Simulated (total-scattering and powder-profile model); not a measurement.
# Rb₂MnF₄: G(r) from the crystal structure

Rb₂MnF₄ (space group I4/mmm, No. 139); a = 4.227 Å and c = 13.799 Å (computed by DFT). G(r) = 4πr(ρ(r) − ρ₀) was simulated for X-rays from the atoms' positions and thermal motion, cut at Q = 22 Å⁻¹ as a measurement would be.

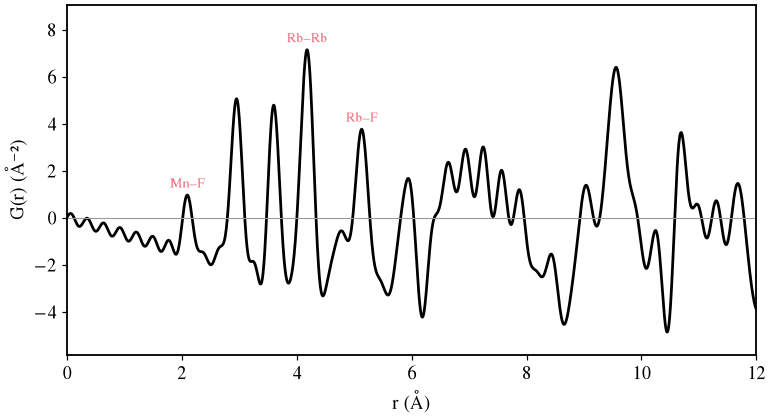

Mn–F pairs make the first peak, at 2.10 Å. In the structure Mn has six F neighbours at 2.11 Å. Next come Rb–F pairs at 2.77 Å. With X-rays a pair counts by the product of its electrons: Rb–Rb weighs 17 times as much as F–F. Below the first distance there are no pairs, so G(r) falls along −4πρ₀r, here with ρ₀ = 0.057 atoms/Å³; the ripples on that line and between the peaks come from the cut at Q = 22 Å⁻¹.
